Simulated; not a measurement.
# Polarisability and absorbance of two-dimensional MgCl2 (model structure)

A sheet has no bulk dielectric constant, so the results for MgCl2 (model structure) are given per area. The cell was made here by substitution or stacking, whether or not such a phase is known.

Method: DFT, PBE, plane-wave PAW, default files, scalar-relativistic, independent-particle optical response without local fields.

### 1. Starting point

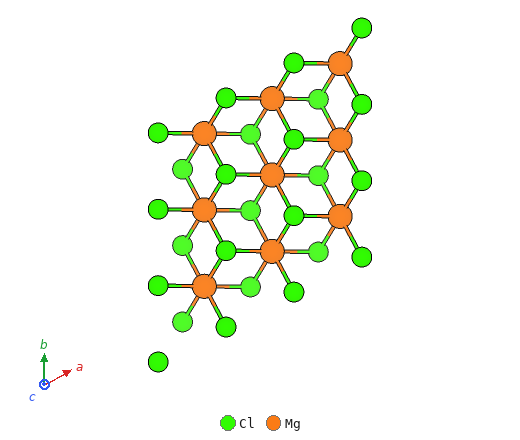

The cell as given, from above (chlorine green, magnesium orange). 3×3×1 cells are drawn. Bonds to atoms that aren't drawn are left out. Some periodic images of atoms are drawn too.

The cell holds 3 atoms: 2 Cl and 1 Mg. Cell: a = 3.564 Å, b = 3.564 Å, c = 29.191 Å, α = 90.0°, β = 90.0°, γ = 62.8°. All Co replaced by Mg in a single layer of CoCl2. Vacuum lies along c. The height across the vacuum is the one that the program set for its solve, not the one typed.

### 2. Relaxation

The structure was built or cut out here, so it is relaxed before any spectrum is computed.

This step: DFT, PBE, plane-wave PAW, default files, scalar-relativistic, relaxation.

The input, input.yaml:

```yaml
crystal:
  lattice:
    - [3.56388128, 0.0, 0.0]
    - [1.6317205, 3.16839676, 0.0]
    - [0.0, 0.0, 18.58947171]
  atoms:
    - { symbol: Cl, position: [0.0, 0.0, 0.57249815] }
    - { symbol: Cl, position: [0.35974931, 0.35974931, 0.42750185] }
    - { symbol: Mg, position: [0.67987465, 0.67987465, 0.5] }
  periodic: [true, true, false]
kpoints:
  mp_grid: { grid: [8, 8, 1] }
scf:
  occupations: { method: fermi_dirac, width: 0.05 }
hamiltonian:
  xc: pbe
  pseudopotentials: { kind: paw }
output:
  forces: true
  stress: true
relax:
  f_tol: 0.02
  max_steps: 50
  cell: {}
```

Run with:

```bash
> dft run input.yaml --threads 4 --pin off --max-ram 8192MiB --backend cpu --events-out ev --progress --plain --runs-dir out
```

Numbers of over 12 decimals in the logs are rounded to 6 here.

What it wrote:

```text
Warning: crystal.periodic: the lattice vector that does not repeat stood 0.000° off the slab's normal, 18.589 Å along it as the deck builds it. The run solves the slab on a vector along the normal, 29.191 Å long, with every atom where it was (on the deck's vector they left 15.89 Å outside them, and the widest stretch free of ions among them is 1.35 Å). A fractional position that the run reports is one of the run's ce [...]
crystal.periodic: the lattice vector that does not repeat stood 0.000° off the slab's normal, 18.589 Å along it as the deck builds it. The run solves the slab on a vector along the normal, 29.191 Å long, with every atom where it was (on the deck's vector they left 15.89 Å outside them, and the widest stretch free of ions among them is 1.35 Å). A fractional position that the run reports is one of the run's cell, which [...]
Engine: dft, x86_64-unknown-linux-gnu
Pseudopotentials: kind: paw
Pseudopotential: Cl, paw, valence charge 7, recommended cutoff 420 eV (normal), Cl.paw
Pseudopotential: Mg, paw, valence charge 10, recommended cutoff 420 eV (normal), Mg.paw
Functional definition: PBE
  parameter kappa = 0.804
  parameter beta = 0.066725
  exchange = pbe_x(kappa = kappa, mu = beta*pi^2/3)
  correlation = pbe_c(beta = beta)
Crystal: 3 atoms, lattice volume = 329.616 Å³
Basis set: ecut = 420 eV, 6397 PW (Γ), exchange–correlation on 48×48×400 points (8 copies of the dense FFT grid, shifted against one another)
Bands: 16, of which v1, the nominal top of the filled ones, is band 12 counted from 1 (11 counted from 0)
Symmetry: 4 space group operations
Space group: C2/m (ITA 12), of the structure as read, at distance tolerance 6.9e-5 Å
k-points: 21 of 64
Non-local potential: Cl, projectors of the file, l = 0: 2, l = 1: 2, l = 2: 2
Non-local potential: Mg, projectors of the file, l = 0: 3, l = 1: 2, l = 2: 1
PAW form: soft (Blöchl's): semilocal exchange-correlation on the pseudo side does not see the compensation charge
PAW one-centre angular grid: Cl, 110 points (default); XC on 64 Gauss nodes
PAW one-centre angular grid: Mg, 110 points (default); XC on 64 Gauss nodes
Initial density: superposition of atomic densities (neutral atoms: chi_scale 0, normalization atom), corrected by the library's trained network
Initial wavefunctions: pseudopotential atomic-orbital guess
Functional: x = pbe(κ = 0.804, μ = 0.219515), c = pbe(β = 0.066725)
SCF iter   1: F=—  HF=-4088.326468 eV  |F-HF|=—  |Δ(HF+E_count)|=         —  Δρ=4.64e-4  dr2=3.26e-3  ethr=1.77e-3  ⟨swp⟩=14.3  Hψ=3296  notcnv=0
preconditioner: auto → none  [insulator: Δε(μ)=6.203 eV  Ē_g=12.824 eV  σ=0.050 eV  W_gap=1.00  n_scr=16 (ndim 8)  ℏωp=8.2 eV  f_vac=0.782  D(μ)=0.00/eV (n_scr^D=0)  ε∞_Penn≈1.4]
SCF iter   2: F=—  HF=-4088.327894 eV  |F-HF|=—  |Δ(HF+E_count)|=   1.43e-3  Δρ=4.63e-4  dr2=1.94e-3  ethr=1.36e-5  ⟨swp⟩=4.0  Hψ=1058  notcnv=0
SCF iter   3: F=—  HF=-4088.327400 eV  |F-HF|=—  |Δ(HF+E_count)|=   4.94e-4  Δρ=1.53e-4  dr2=1.08e-4  ethr=8.09e-6  ⟨swp⟩=2.0  Hψ=446  notcnv=0
SCF iter   4: F=—  HF=-4088.327576 eV  |F-HF|=—  |Δ(HF+E_count)|=   1.76e-4  Δρ=5.13e-5  dr2=2.66e-5  ethr=4.51e-7  ⟨swp⟩=3.1  Hψ=694  notcnv=0
SCF iter   5: F=—  HF=-4088.327566 eV  |F-HF|=—  |Δ(HF+E_count)|=   9.68e-6  Δρ=1.13e-5  dr2=6.72e-7  ethr=1.11e-7  ⟨swp⟩=2.4  Hψ=549  notcnv=0
SCF iter   6: F=-4088.327568 eV  HF=-4088.327568 eV  |F-HF|=2.98e-8  |Δ(HF+E_count)|=   2.18e-6  Δρ=2.03e-6  dr2=2.81e-8  ethr=4.17e-10  ⟨swp⟩=7.2  Hψ=1594  notcnv=0
SCF 1 converged in 6 iterations: F = -4088.327568 eV  dr2 = 2.81e-8
  greatest PAW one-centre occupation: 1.000 electrons in one spin orbital (limit 2), on the Mg atom at site 2 (counted from 0), in its partial waves of l = 0
relax step   1: F+E_penalty+E_count = -4088.32756845 eV  Δ(F+E_penalty+E_count) = +0.000e0 eV  max|allowed force component| = 4.328e-1 eV/Å  Δτ_max = 0.0000 Å  P = +1.893 N/m  Ω = 329.616 Å³  fix = [c, alpha, beta]  reactions: c +0.000 N/m; alpha +0.000, beta +0.000 N/m/rad  (6 SCF iters, dr2 threshold 1.00e-7 eV, accepted)
Crystal: 3 atoms, lattice volume = 332.724 Å³
Basis set: ecut = 420 eV, 6445 PW (Γ), exchange–correlation on 48×48×400 points (8 copies of the dense FFT grid, shifted against one another)
Initial density: handed on by an earlier stage of this run
Initial wavefunctions: those handed on with the density
iter 1 solved again at ethr=3.85e-5 eV; its pass at ethr=3.10e-3 eV (dr2=9.24e-3 eV) is discarded
SCF iter   1: F=—  HF=-4088.375839 eV  |F-HF|=—  |Δ(HF+E_count)|=         —  Δρ=1.13e-3  dr2=9.18e-3  ethr=3.85e-5  ⟨swp⟩=2.0  Hψ=2785  notcnv=0
preconditioner: auto → none  [insulator: Δε(μ)=6.053 eV  Ē_g=12.665 eV  σ=0.050 eV  W_gap=1.00  n_scr=16 (ndim 8)  ℏωp=8.1 eV  f_vac=0.780  D(μ)=0.00/eV (n_scr^D=0)  ε∞_Penn≈1.4]
SCF iter   2: F=—  HF=-4088.373450 eV  |F-HF|=—  |Δ(HF+E_count)|=   2.39e-3  Δρ=5.74e-4  dr2=1.60e-3  ethr=3.82e-5  ⟨swp⟩=2.3  Hψ=570  notcnv=0
SCF iter   3: F=—  HF=-4088.373042 eV  |F-HF|=—  |Δ(HF+E_count)|=   4.09e-4  Δρ=2.62e-4  dr2=1.54e-4  ethr=6.65e-6  ⟨swp⟩=2.2  Hψ=472  notcnv=0
SCF iter   4: F=—  HF=-4088.372995 eV  |F-HF|=—  |Δ(HF+E_count)|=   4.61e-5  Δρ=7.19e-5  dr2=1.06e-5  ethr=6.43e-7  ⟨swp⟩=2.9  Hψ=563  notcnv=0
SCF iter   5: F=-4088.372997 eV  HF=-4088.372997 eV  |F-HF|=1.64e-7  |Δ(HF+E_count)|=   1.24e-6  Δρ=1.39e-5  dr2=2.92e-7  ethr=1.25e-9  ⟨swp⟩=5.6  Hψ=1915  notcnv=0
SCF 2 converged in 5 iterations: F = -4088.372997 eV  dr2 = 2.92e-7
relax step   2: F+E_penalty+E_count = -4088.37299686 eV  Δ(F+E_penalty+E_count) = -4.543e-2 eV  max|allowed force component| = 1.943e-1 eV/Å  Δτ_max = 0.0438 Å  P = +0.878 N/m  Ω = 332.724 Å³  energy of the carried Pulay correction = -1.335e-5 eV  fix = [c, alpha, beta]  reactions: c +0.000 N/m; alpha +0.000, beta +0.000 N/m/rad  (5 SCF iters, dr2 threshold 3.00e-7 eV, accepted)
Crystal: 3 atoms, lattice volume = 338.490 Å³
Basis set: ecut = 420 eV, 6573 PW (Γ), exchange–correlation on 48×48×400 points (8 copies of the dense FFT grid, shifted against one another)
iter 1 solved again at ethr=2.00e-5 eV; its pass at ethr=3.10e-3 eV (dr2=4.81e-3 eV) is discarded
SCF iter   1: F=—  HF=-4088.398144 eV  |F-HF|=—  |Δ(HF+E_count)|=         —  Δρ=9.92e-4  dr2=4.90e-3  ethr=2.00e-5  ⟨swp⟩=2.5  Hψ=2895  notcnv=0
preconditioner: auto → none  [insulator: Δε(μ)=5.948 eV  Ē_g=12.593 eV  σ=0.050 eV  W_gap=1.00  n_scr=16 (ndim 8)  ℏωp=8.1 eV  f_vac=0.781  D(μ)=0.00/eV (n_scr^D=0)  ε∞_Penn≈1.4]
SCF iter   2: F=—  HF=-4088.396876 eV  |F-HF|=—  |Δ(HF+E_count)|=   1.27e-3  Δρ=4.46e-4  dr2=5.78e-4  ethr=2.00e-5  ⟨swp⟩=2.0  Hψ=476  notcnv=0
SCF iter   3: F=—  HF=-4088.396822 eV  |F-HF|=—  |Δ(HF+E_count)|=   5.43e-5  Δρ=1.92e-4  dr2=1.31e-4  ethr=2.41e-6  ⟨swp⟩=3.1  Hψ=574  notcnv=0
SCF iter   4: F=—  HF=-4088.396789 eV  |F-HF|=—  |Δ(HF+E_count)|=   3.33e-5  Δρ=5.23e-5  dr2=1.34e-5  ethr=5.48e-7  ⟨swp⟩=2.4  Hψ=494  notcnv=0
SCF iter   5: F=-4088.396788 eV  HF=-4088.396788 eV  |F-HF|=1.17e-7  |Δ(HF+E_count)|=   4.71e-7  Δρ=1.46e-5  dr2=3.00e-7  ethr=1.25e-9  ⟨swp⟩=5.6  Hψ=1837  notcnv=0
SCF 3 converged in 5 iterations: F = -4088.396788 eV  dr2 = 3.00e-7
relax step   3: F+E_penalty+E_count = -4088.39678822 eV  Δ(F+E_penalty+E_count) = -2.379e-2 eV  max|allowed force component| = 7.880e-2 eV/Å  Δτ_max = 0.0328 Å  P = +0.180 N/m  Ω = 338.490 Å³  energy of the carried Pulay correction = -3.780e-5 eV  fix = [c, alpha, beta]  reactions: c -0.000 N/m; alpha -0.000, beta -0.000 N/m/rad  (5 SCF iters, dr2 threshold 3.00e-7 eV, accepted)
[...]
relax step   4: F+E_penalty+E_count = -4088.40656100 eV  Δ(F+E_penalty+E_count) = -9.773e-3 eV  max|allowed force component| = 8.380e-3 eV/Å  Δτ_max = 0.0296 Å  P = +0.026 N/m  Ω = 341.074 Å³  energy of the carried Pulay correction = -4.862e-5 eV  fix = [c, alpha, beta]  reactions: c -0.000 N/m; alpha -0.000, beta -0.000 N/m/rad  (6 SCF iters, dr2 threshold 3.00e-7 eV, accepted)
[...]
relax step   5: F+E_penalty+E_count = -4088.40666734 eV  Δ(F+E_penalty+E_count) = -1.063e-4 eV  max|allowed force component| = 6.382e-5 eV/Å  Δτ_max = 0.0010 Å  P = +0.000 N/m  Ω = 341.214 Å³  energy of the carried Pulay correction = -4.920e-5 eV  fix = [c, alpha, beta]  reactions: c -0.000 N/m; alpha -0.000, beta -0.000 N/m/rad  (5 SCF iters, dr2 threshold 1.21e-8 eV, accepted)
Basis set: ecut = 420 eV, 6641 PW (Γ), exchange–correlation on 50×50×400 points (8 copies of the dense FFT grid, shifted against one another)
Initial wavefunctions: pseudopotential atomic-orbital guess (no wavefunctions were taken with the density)
iter 1 solved again at ethr=3.31e-6 eV; its pass at ethr=3.10e-3 eV (dr2=7.95e-4 eV) is discarded
SCF iter   1: F=—  HF=-4088.406637 eV  |F-HF|=—  |Δ(HF+E_count)|=         —  Δρ=2.16e-5  dr2=8.38e-8  ethr=3.31e-6  ⟨swp⟩=4.0  Hψ=4253  notcnv=0
eigensolver tolerance schedule: the retry pair's looser diagonalisation over-reported the residual by 9481.96 of it (diagonalisation noise at an unbounded share of the residual, at the tolerance the schedule requests for it); recorded, not acted on — ethr = c·dr2/N_el stays at c = 1.0e-1
preconditioner: auto → none  [insulator: Δε(μ)=5.977 eV  Ē_g=12.595 eV  σ=0.050 eV  W_gap=1.00  n_scr=16 (ndim 8)  ℏωp=8.0 eV  f_vac=0.782  D(μ)=0.00/eV (n_scr^D=0)  ε∞_Penn≈1.4]
SCF iter   2: F=—  HF=-4088.406695 eV  |F-HF|=—  |Δ(HF+E_count)|=   5.77e-5  Δρ=1.06e-5  dr2=2.13e-8  ethr=3.49e-10  ⟨swp⟩=5.1  Hψ=1124  notcnv=0
SCF iter   3: F=—  HF=-4088.406738 eV  |F-HF|=—  |Δ(HF+E_count)|=   4.34e-5  Δρ=2.57e-6  dr2=1.25e-8  ethr=8.88e-11  ⟨swp⟩=3.7  Hψ=761  notcnv=0
SCF iter   4: F=—  HF=-4088.406743 eV  |F-HF|=—  |Δ(HF+E_count)|=   4.73e-6  Δρ=6.99e-7  dr2=1.69e-10  ethr=5.23e-11  ⟨swp⟩=2.0  Hψ=464  notcnv=0
SCF iter   5: F=—  HF=-4088.406744 eV  |F-HF|=—  |Δ(HF+E_count)|=   9.00e-7  Δρ=1.04e-7  dr2=2.37e-11  ethr=1.00e-12  ⟨swp⟩=3.1  Hψ=704  notcnv=0
SCF iter   6: F=-4088.406744 eV  HF=-4088.406744 eV  |F-HF|=7.11e-9  |Δ(HF+E_count)|=   3.70e-9  Δρ=2.65e-8  dr2=1.51e-12  ethr=1.00e-12  ⟨swp⟩=8.6  Hψ=1835  notcnv=0
SCF 6 converged in 6 iterations: F = -4088.406744 eV  dr2 = 1.51e-12
relax step   6: F+E_penalty+E_count = -4088.40674378 eV  Δ(F+E_penalty+E_count) = -7.645e-5 eV  max|allowed force component| = 7.691e-5 eV/Å  Δτ_max = 0.0000 Å  P = +0.002 N/m  Ω = 341.214 Å³  fix = [c, alpha, beta]  reactions: c -0.000 N/m; alpha -0.000, beta -0.000 N/m/rad  stress off target by 1.45e-2 N/m on what of the cell is left free  SCF on the basis re-selected at this cell (its energy is not comparable with the rows above)  (6 SCF iters)
basis re-selected at this cell: Δ(F+E_penalty+E_count) = -7.645e-5 eV, ΔP = +0.001 N/m vs the last step (what re-selecting the basis moved, of the pressure what is left beyond the Pulay correction that the steps carried, after the strain that the cell walked since its last selection, with what the two solves' SCF thresholds leave and, on support functions, any second-order correction that the steps lacked; it is no measure of the basis error at this ecutwfc). The dense FFT grid was sized anew with the basis: this SCF ran on 25×25×200 points, the steps before it on 24×24×200, so part of this shift can come from that change (see relax.cell in the input reference). [rest of the remark cut]
SCF converged after 6 iterations
Free energy (F): -4088.406744 eV
Harris-Foulkes:  -4088.406744 eV  (|F-HF|=7.11e-9)
Internal energy: -4088.406744 eV  (E = F + TS)
E sigma→0 (E₀):  -4088.406744 eV
Fermi energy:    -5.247878 eV
--- Per-component energies (eV) ---
  E_band       = -651.265200
  E_kinetic    = 399.510397
  E_local      = -28680.877022  (includes V_loc(G=0)·N_el)
  E_nonlocal   = 152.032346
  E_hartree    = 13891.644354
  E_xc         = -244.089828
  E_vxc        = -282.551170  (∫ρ·V_xc dr)
  E_paw        = -1611.463701  (= ΣΔE_a)
  E_vpaw       = -22.668599  (= ΣTr[D̂ρ^β])
  E_aug_tail   = 0.000179  (compensation charges beyond the density's cutoff)
  E_ewald      = 12004.836530
  E_smearing   = -0.000000  (= −TS)
  E_closure    = 0.000000  (closes the sum)
  Σ components = -4088.406744   (vs F -4088.406744, Δ=0.00e0)
--- Forces (eV/Å), atoms counted from 1 ---
  atom   1  Cl    -0.00007691    -0.00004690    -0.00004097
  atom   2  Cl     0.00007691     0.00004690     0.00004097
  atom   3  Mg     0.00000000     0.00000000     0.00000000
  max |Σ_I F_I| component: 6.78e-21 eV/Å
--- 2D stress c σ (N/m, compression-positive) ---
        0.007491       0.011467       0.000000
        0.011467      -0.004320       0.000000
        0.000000       0.000000       0.000000
  P = ½ c Tr σ = 0.0016 N/m
--- Relaxed structure (5 steps of the walk, 5 accepted, 1 SCFs on fresh bases) ---
  F+E_penalty+E_count = -4088.40674378 eV   max|allowed force component| = 7.691e-5 eV/Å   (the final SCF, on the basis selected at the relaxed cell)
  cell:  # Å, volume = 341.2144 Å³
    - [3.672030, 0.086755, 0]
    - [1.758364, 3.224824, 0]
    - [0, 0, 29.190809]
  atoms:
    - { symbol: Cl, position: [0.013223, 0.013223, 0.365448] }
    - { symbol: Cl, position: [0.346527, 0.346527, 0.271378] }
    - { symbol: Mg, position: [0.679875, 0.679875, 0.318413] }
```

Elapsed: 3.1 s, on 4 threads of AMD EPYC 9R45, shared host; peak memory 0.74 GiB; 11 s of CPU time.

With the open boundary the program solves in a cell lengthened to 29.2 Å along the normal; volumes below are of that cell.

The steps of the relaxation:

```tsv
step	energy less that of the first step (eV)	largest force component (eV/Å)	volume (Å³)
1	0.0000	0.4328	329.62
2	-0.0454	0.1943	332.72
3	-0.0692	0.0788	338.49
4	-0.0790	0.0084	341.07
5	-0.0791	0.0001	341.21
6*	-0.0792	0.0001	341.21
```

Relaxation steps marked * repeat the geometry before them on a plane-wave basis chosen anew for their cell, so energy and pressure can jump there.

The run keeps the 4 symmetry operations that it works with, so distortions that break them were not tested.

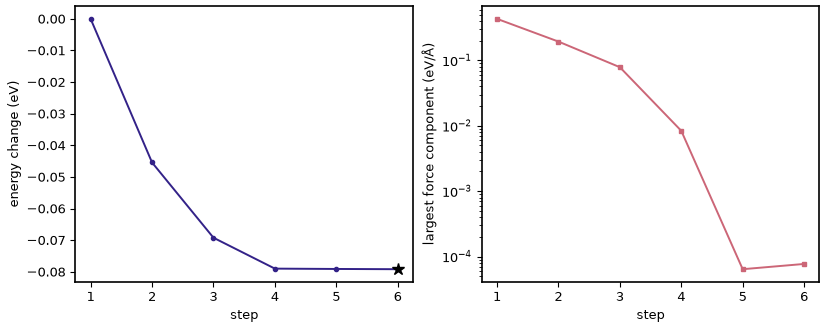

Energy and largest force along the relaxation. Stars mark steps on a basis chosen anew.

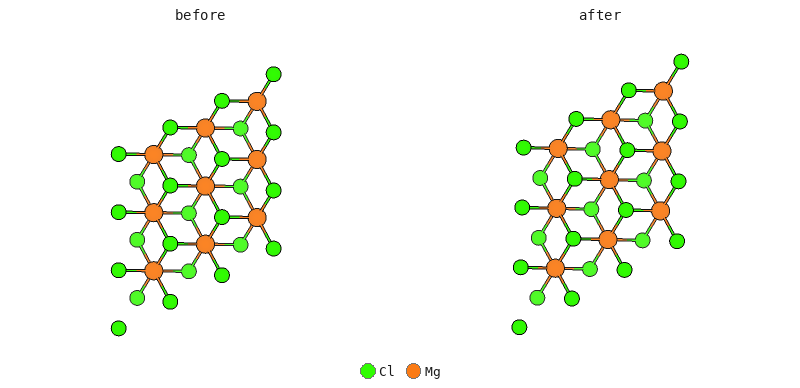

Before and after, at one scale. Bonds to atoms that aren't drawn are left out.

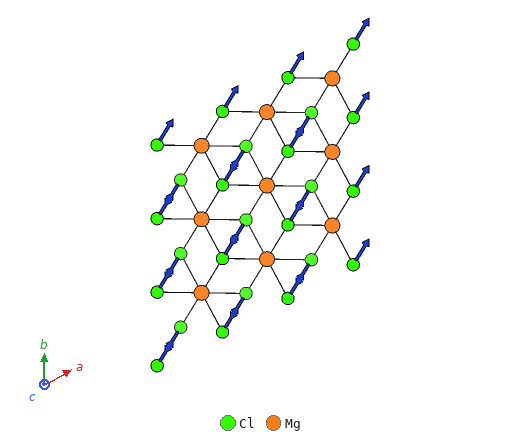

Displacements in the relaxation, exaggerated, measured against the changing cell; the longest in the cell stands for 0.09 Å. Bonds to atoms that aren't drawn are left out. 3×3×1 cells are drawn. Some periodic images of atoms are drawn too.

```tsv
cell as run	before	after	change
a (Å)	3.564	3.673	+3.1 %
b (Å)	3.564	3.673	+3.1 %
γ (°)	62.75	60.04	-4.3 %
```

The atoms that moved most (Å, along periodic axes as changes of fractional coordinates times the final cell, across vacuum about the mean position):

```tsv
atom	dx	dy	dz	length
Cl2	-0.072	-0.044	-0.025	0.088
Cl1	0.072	0.044	0.025	0.088
```

The relaxed structure:

```cif
data_structure
_symmetry_space_group_name_H-M 'P 1'
_symmetry_Int_Tables_number 1
_cell_length_a 3.6731
_cell_length_b 3.6731
_cell_length_c 29.1908
_cell_angle_alpha 90.000
_cell_angle_beta 90.000
_cell_angle_gamma 60.045
_cell_volume 341.21
loop_
_atom_site_label
_atom_site_type_symbol
_atom_site_fract_x
_atom_site_fract_y
_atom_site_fract_z
_atom_site_occupancy
Cl1 Cl 0.01322 0.01322 0.36545 1
Cl2 Cl 0.34653 0.34653 0.27138 1
Mg3 Mg 0.67987 0.67987 0.31841 1
```

The relaxation ends with a largest force component of 7.7e-5 eV/Å.

[end of part 1 of 2]

[Logs are printed without paths, hosts, clocks, repeated set-up lines and the standing remarks that a program may print on its own settings, such as how far it seeks lower states.]

[Hosts, paths, dates, database ids (printed as entryN), source tags and the programs' standing remarks are cut or masked in the printed files.]
